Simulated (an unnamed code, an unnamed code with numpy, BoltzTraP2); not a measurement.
# TlNO2: band edges, effective masses and transport, part 4 of 4

Aim: where do the bands of TlNO2 have their extrema, how heavy are electrons and holes, and what Seebeck coefficient follows?

unnamed code; DFT PBEsol, scalar-relativistic, plane waves, PAW.

So far, gap on the ground-state mesh (eV): step 2 (a first look on a coarse mesh) 1.71; step 3 (rough relaxation) 1.11; step 4 (relaxation) 1.00; step 5 (tight relaxation) 1.00; step 7 (effective masses) 1.00. Also hole density-of-states mass at 300 K (m_e): step 8 (transport from the interpolated bands) 3.07.

## 9. BoltzTraP2

A public code on the same bands checks the own sums.

This step: DFT PBEsol, scalar-relativistic, plane waves, PAW; rigid bands, constant relaxation time (BoltzTraP2 26.3.1).

Launch:

```sh
$ btp2 -vv -n 2 interpolate -m 8 -e -0.1 -E 0.1 boltztrap.boltztrap
$ btp2 -vv -n 2 integrate interpolation.bt2 300:1000:300
```

Numbers of over 12 decimals in the logs are rounded to 6 here.

Output:

```text
[... loader messages cut ...]
INFO    │ successfully loaded a VASP calculation
INFO    │ Fermi energy: 0.199760
INFO    │ Number of independent second-order linear response tensors: 6
INFO    │ Nvalence (before BANDANA) = 30.0
INFO    │ BANDANA output
INFO    │ 13 0.091054 0.128406 True
INFO    │ 14 0.127662 0.181374 True
INFO    │ 15 0.218147 0.272026 True
INFO    │ 16 0.267650 0.371939 True
INFO    │ Nvalence (after BANDANA chops off low and high lying bands) = 4.0
INFO    │ there are 324 irreducible k points in the input
INFO    │ 2592 irreducible k points have been requested
INFO    │ 2 unique rotations
INFO    │ 5184 total k points in the sphere
INFO    │ 2583 irreducible k points have been generated
INFO    │ the interpolation took 0.102 s
INFO    │ about to save the results to <dir>
INFO    │ saving the results took 0.0254 s
INFO    │ successfully loaded a BT2 calculation
INFO    │ Fermi energy: 0.199760
INFO    │ sucessfully loaded interpolation.bt2
INFO    │ rebuilding the bands took 0.0655 s
INFO    │ computing the DOS took 0.00951 s
INFO    │ smoothing the DOS took 0.000326 s
INFO    │ Temperatures: [300. 600. 900.]
INFO    │ Fermi level from DFT: 0.199760
INFO    │ Refined Fermi level: 0.199944
INFO    │ Intrinsic chemical potential for each T: [0.19994441 0.19994441 0.19994441]
INFO    │ Chemical potentials: [0.11738686 0.11786133 0.1183358  0.11881027 0.11928474 0.1197592
INFO    │  ...
INFO    │ computing the FD moments took 0.0683 s
INFO    │ trace output file: interpolation.trace
INFO    │ conductivity/seebeck output file: interpolation.condtens
INFO    │ Hall coefficient output file: interpolation.halltens
INFO    │ JSON output file: interpolation.btj
```

Run time: 2 s. Hardware: 2 threads of AMD EPYC 9R45, shared host; peak memory 0.58 GiB; 2.1 s of CPU time.

Resolved: 1.6 or more steps of the interpolation mesh to the thermal or Fermi wavevector, and some 400 points in the thermal shell; interpolated between the rows of .condtens and .halltens to the stated doping. Transport, by row:

```
T (K)  doping (cm^-3, + holes)  mu - E_VBM (eV)  S x (uV/K)  S y (uV/K)  S z (uV/K)  sigma/tau x (1/(Ω m s))  sigma/tau y (1/(Ω m s))  sigma/tau z (1/(Ω m s))  kappa_e/tau x (W/(m K s))  kappa_e/tau y (W/(m K s))  kappa_e/tau z (W/(m K s))  R_H xyz, B along z (cm³/C)  resolved by the mesh
  300                 -1.00e21             1.28       -41.2       -40.9       -35.6                  1.88e19                  2.75e19                  3.55e19                    1.55e14                    1.80e14                    2.23e14                     -0.0064                    no
  300                 -3.00e20            1.123         -77       -84.6       -82.1                  6.83e18                  9.42e18                  1.23e19                    4.13e13                    5.06e13                    6.45e13                     -0.0195                    no
  300                 -1.00e20             1.05      -145.5      -152.4      -148.5                  2.23e18                  2.95e18                  3.88e18                    1.39e13                    1.92e13                    2.54e13                     -0.0616                    no
  300                 -3.00e19            1.003      -232.1      -247.6        -243                  6.98e17                  9.19e17                  1.22e18                    4.05e12                    4.88e12                    6.40e12                      -0.201                    no
  300                 -1.00e19           0.9694        -321      -341.6      -338.1                  2.37e17                  3.02e17                  4.00e17                    1.34e12                    1.49e12                    1.95e12                      -0.609                    no
  300                 -1.00e18           0.9077      -516.6        -540      -537.2                  2.40e16                  2.97e16                  3.94e16                    1.33e11                    1.43e11                    1.86e11                       -6.13                    no
  300                  1.00e18           0.1284       628.3       625.4       626.4                  5.74e15                  3.01e16                  4.13e16                    3.62e10                    1.23e11                    1.67e11                        6.29                    no
  300                  1.00e19           0.0679       430.9       426.1       426.8                  5.76e16                  3.06e17                  4.19e17                    3.65e11                    1.26e12                    1.72e12                       0.624                    no
  300                  3.00e19           0.0376       338.3       329.5       329.5                  1.74e17                  9.41e17                  1.29e18                    1.10e12                    3.99e12                    5.45e12                       0.205                    no
  300                  1.00e20         -1.00e-4       240.3       221.2       219.4                  5.99e17                  3.31e18                  4.54e18                    3.73e12                    1.57e13                    2.15e13                      0.0596                    no
  300                  3.00e20          -0.0466       154.8       128.8       127.2                  1.96e18                  9.46e18                  1.29e19                    1.21e13                    6.33e13                    8.76e13                      0.0201                    no
  300                  1.00e21          -0.1373        79.7        54.7        58.5                  7.48e18                  3.41e19                  4.70e19                    5.46e13                    1.72e14                    2.36e14                     0.00568                    no
  600                 -1.00e21            1.272       -70.2       -75.6       -70.7                  1.97e19                  2.59e19                  3.28e19                    2.63e14                    3.29e14                    4.10e14                    -0.00615                    no
  600                 -3.00e20            1.106      -136.9        -146      -141.4                  6.44e18                  8.58e18                  1.11e19                    7.56e13                    9.77e13                    1.25e14                     -0.0203                    no
  600                 -1.00e20            1.016      -219.6      -230.6      -225.9                  2.20e18                  2.92e18                  3.80e18                    2.42e13                    3.12e13                    4.00e13                     -0.0608                    no
  600                 -3.00e19           0.9413        -318      -330.6      -325.7                  6.67e17                  8.82e17                  1.15e18                    7.16e12                    9.13e12                    1.18e13                      -0.203                    no
  600                 -1.00e19            0.881        -411      -424.3      -419.4                  2.23e17                  2.94e17                  3.85e17                    2.38e12                    3.01e12                    3.88e12                      -0.608                    no
  600                 -1.00e18           0.7604      -608.5      -622.1      -617.2                  2.24e16                  2.95e16                  3.86e16                    2.39e11                    3.08e11                    3.98e11                       -6.08                    no
  600                  1.00e18           0.3001       719.2       681.9       685.9                  6.80e15                  3.09e16                  4.25e16                    9.09e10                    3.20e11                    4.45e11                        5.95                   yes
  600                  1.00e19           0.1804         522         484         488                  6.81e16                  3.09e17                  4.25e17                    8.42e11                    3.13e12                    4.36e12                       0.595                   yes
  600                  3.00e19           0.1223       427.7       389.3       393.3                  2.05e17                  9.28e17                  1.28e18                    2.54e12                    9.46e12                    1.32e13                       0.198                   yes
  600                  1.00e20           0.0553       325.3       285.6         290                  6.93e17                  3.09e18                  4.25e18                    8.62e12                    3.22e13                    4.48e13                      0.0593                   yes
  600                  3.00e20          -0.0147       234.3       192.4       197.9                  2.15e18                  9.17e18                  1.26e19                    2.72e13                    9.96e13                    1.39e14                      0.0197                   yes
  600                  1.00e21            -0.12       145.3          95       103.3                  7.71e18                  2.94e19                  4.06e19                    1.01e14                    3.37e14                    4.70e14                     0.00593                    no
  900                 -1.00e21            1.256        -101      -104.8       -98.9                  1.92e19                  2.47e19                  3.10e19                    3.64e14                    4.17e14                    5.13e14                    -0.00617                   yes
  900                 -3.00e20            1.076      -180.2      -189.2      -183.3                  6.20e18                  8.17e18                  1.04e19                    1.05e14                    1.27e14                    1.60e14                     -0.0204                   yes
  900                 -1.00e20           0.9636      -267.2      -277.9        -272                  2.12e18                  2.79e18                  3.60e18                    3.42e13                    4.18e13                    5.26e13                     -0.0611                   yes
  900                 -3.00e19           0.8604        -368      -379.3      -373.3                  6.40e17                  8.45e17                  1.09e18                    1.03e13                    1.29e13                    1.63e13                      -0.203                   yes
  900                 -1.00e19           0.7726      -460.3      -470.7        -464                  2.15e17                  2.84e17                  3.67e17                    3.82e12                    5.76e12                    7.47e12                      -0.607                   yes
  900                 -1.00e18           0.6084      -549.3      -490.7      -452.8                  2.80e16                  4.13e16                  5.39e16                    3.81e12                    1.17e13                    1.61e13                       -3.99                   yes
  900                  1.00e18           0.4773         214       299.1       363.7                  1.40e16                  4.24e16                  5.80e16                    6.97e12                    1.13e13                    1.50e13                      -0.232                   yes
  900                  1.00e19            0.314       562.4       510.7       519.9                  7.50e16                  2.94e17                  4.06e17                    2.59e12                    5.77e12                    7.91e12                       0.562                   yes
  900                  3.00e19           0.2279       479.2       424.1       432.1                  2.23e17                  8.78e17                  1.21e18                    4.38e12                    1.30e13                    1.82e13                       0.193                   yes
  900                  1.00e20           0.1309       377.4       321.4       329.5                  7.49e17                  2.92e18                  4.02e18                    1.34e13                    4.19e13                    5.87e13                      0.0582                   yes
  900                  3.00e20           0.0352         285       227.3         236                  2.29e18                  8.64e18                  1.20e19                    4.07e13                    1.26e14                    1.77e14                      0.0194                   yes
  900                  1.00e21           -0.093       188.8       126.3       136.8                  7.96e18                  2.76e19                  3.83e19                    1.42e14                    4.20e14                    5.88e14                     0.00584                    no
```

Where its mesh resolves the carriers it lies within 2 µV/K of the own sums, in the mean over directions.

## 10. Transport again, with the gap or the interpolation changed

Another number of star functions tests whether the interpolation has settled.

This step: DFT PBEsol, scalar-relativistic, plane waves, PAW (unnamed code with numpy post-processing).

Numbers from this step:

```
hole density-of-states mass at 300 K : 3.09 m_e, all valleys
```

Mean of the diagonal. Table of Seebeck coefficient by n-type doping:

```
n-type doping (cm^-3)  600 K (μV/K)  900 K (μV/K)
               1.0e17          -796          -239
               1.0e18          -616          -495
               3.0e18          -522          -542
               1.0e19          -419          -465
               3.0e19          -325          -374
               1.0e20          -226          -273
               3.0e20          -142          -185
               1.0e21         -71.8          -102
```

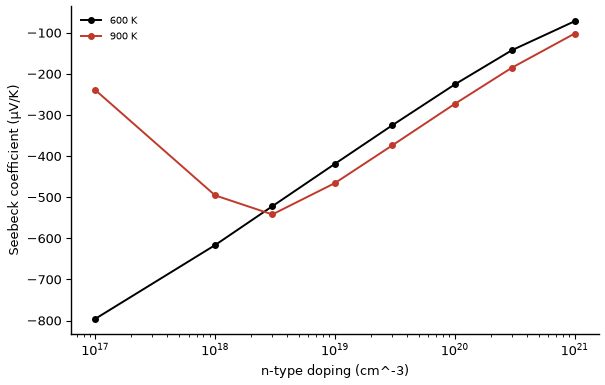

Seebeck coefficient, plotted against n-type doping.

Mean of the diagonal. Table of Seebeck coefficient by p-type doping:

```
p-type doping (cm^-3)  300 K (μV/K)  600 K (μV/K)  900 K (μV/K)
               1.0e17           822           835          -137
               1.0e18           624           695           294
               3.0e18           529           601           548
               1.0e19           425           497           531
               3.0e19           331           403           445
               1.0e20           229           300           342
               3.0e20             -           208           249
               1.0e21             -           115           150
```

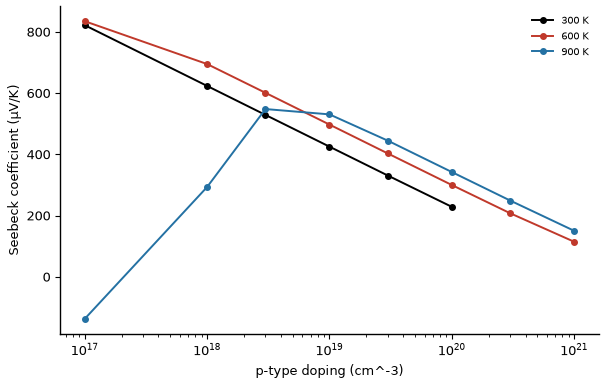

Seebeck coefficient against p-type doping.

The hot, lightly doped rows show conduction by both carriers. Its onset is set by the gap, which a semilocal level does not get right.

Settings: bands on 10×8×8 points, 694 star functions (2 a point), sums on 40×28×28; no shift of the gap.

For p-type 1e18 cm⁻³ at 900 K the Seebeck coefficient goes from 293 to 294 µV/K.

## 11. Another input tried, k-mesh 8×6×6

In this try the input is made faulty on purpose, to show what that does.

An input tried on the way.

This step: DFT PBEsol, scalar-relativistic, plane waves, PAW (unnamed code).

The input, input.yaml:

```yaml
crystal:
  lattice:
    - [3.4256613677, -0.0079811074, -0.1747392178]
    - [0.138154157, 4.4903985032, 0.0271087882]
    - [0.1239616515, 0.828562391, 4.4144310182]
  atoms:
    - { symbol: Tl, position: [0.9125863801, 0.9463284073, 0.0531305454] }
    - { symbol: "N", position: [0.5336092233, 0.4384675745, 0.5616232614] }
    - { symbol: O, position: [0.5262344409, 0.4053490446, 0.2902161528] }
    - { symbol: O, position: [0.5275719557, 0.7098539735, 0.5950290404] }
kpoints:
  mp_grid: { grid: [8, 6, 6] }
hamiltonian:
  xc: pbesol
scf:
  occupations: { method: fermi_dirac, width: 0.05, conduction_electrons: -0.2 }
output:
  forces: true
  stress: true
  eigenvalues: true
```

Launch:

```sh
$ dft run input.yaml --threads 2 --pin off --max-ram 5120MiB --backend cpu --events-out ev --progress --plain --runs-dir out
```

Output:

```text
Error: invalid value for `scf.occupations.conduction_electrons`: must be finite and ≥ 0.01; got -0.2
```

Elapsed: 0.02 s, on 2 threads; peak memory 0.042 GiB.

The input was rejected at the start.

The program's message: “Error: invalid value for `scf.occupations.conduction_electrons`: must be finite and ≥ 0.01; got -0.2”

The fault put into the input: a negative number of excited electrons.

## 12. What came out

```json
{
  "gap": "1.001 eV, indirect",
  "valence-band maximum": "T2",
  "conduction-band minimum": "R2",
  "electron masses (mₑ)": "0.417, 1.19, 5.11",
  "hole masses along [100], from the top branch down (mₑ)": "5.5",
  "hole masses along [001], from the top branch down (mₑ)": "0.547",
  "Seebeck coefficient at 300 K, n-type 1e19 cm⁻³ (x, y, z)": "-328, -338, -334 µV/K",
  "Seebeck coefficient at 300 K, p-type 1e19 cm⁻³ (x, y, z)": "432, 423, 420 µV/K"
}
```

What this shows: TlNO2 has an indirect gap of 1.00 eV at this level, from T2 to R2, with conductivity masses of 0.88 mₑ (from the curvature) for electrons and 0.99 mₑ (thermal average) for holes. The conduction valley is strongly anisotropic: its heaviest mass is 12 times its lightest. At low doping and high temperature, carriers excited across this gap cut the Seebeck coefficient and raise the Lorenz number. BoltzTraP2 and the finer own interpolation differ by 0 µV/K in the median over 16 shared points, 2 at most. Between 1e17 and 1e18 cm⁻³ the Seebeck coefficient of holes falls by 198 µV/K, the (k/e) ln 10 = 198 µV/K a decade of a non-degenerate gas. Semilocal functionals usually give gaps that are too small, and light masses that are too light along with them. Spin–orbit coupling is left out, which can shift and split bands of the heavier elements. Heavy hole masses rest on level differences of a few meV, which the changing plane-wave count disturbs at this cutoff; they can be off by a quarter.

[Launcher and loader lines and one remark on files are left out of these logs.]

[Logs are printed without paths, hosts, clocks, repeated set-up lines and the standing remarks that a program may print on its own settings, such as how far it seeks lower states.]

[Hosts, paths, dates, database ids (printed as entryN), source tags and the programs' standing remarks are cut or masked in the printed files.]
